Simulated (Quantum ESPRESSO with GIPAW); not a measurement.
# Chemical-shift anisotropy of ¹⁵N in LiCN

LiCN in the orthorhombic space group Pnma. The magnetic shielding tensors come from a GIPAW calculation (PBE, Quantum ESPRESSO), after the atoms had been relaxed in the given cell. The plot shows what the N site would give in a powder that doesn't spin, from the shielding tensor alone; couplings to other nuclei are left out, and 7.4 ppm of broadening is added. No reference line is used, so all values count from the isotropic shift.

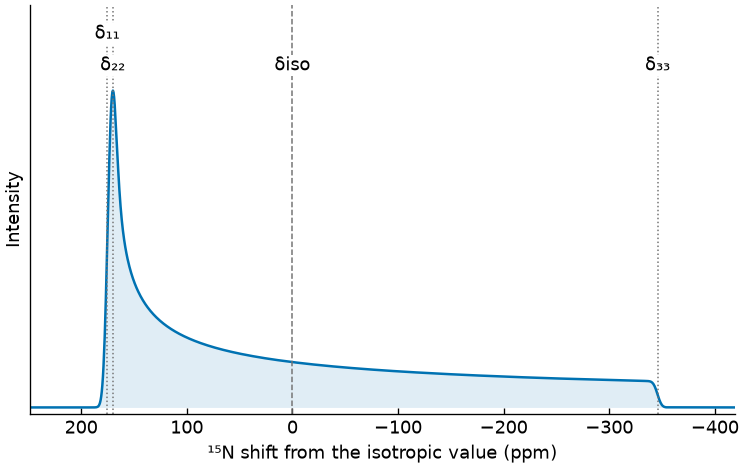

## Read from the plot

1. At which shifts do the tensor's principal values lie?
2. Where would the line stand under fast magic-angle spinning?
3. How large is the span?

## Answers

1. 175.4, 170.3 and −345.7 ppm: the two ends and the peak between them.
2. At zero, their mean.
3. 521.1 ppm.

Each N atom has one C at 1.18 Å. The most shielded direction (δ₃₃) points along the short bond to C.

Wall times in the study that this comes from, which may hold more runs than are used here (PBE, LiCN, 12 atoms, k-mesh 3×6×3, cutoff 55 Ry), all on 4 MPI ranks of Arm Neoverse V1, shared host:

| program | run | wall time |
| --- | --- | --- |
| Quantum ESPRESSO | SCF | 56 s |
| Quantum ESPRESSO's gipaw.x | NMR shieldings | 11 min |

Each time is that of one step. Some steps read the files of earlier runs, which need not all be listed here.

[This study's Quantum ESPRESSO runs used a patched development version (8.0dev).]
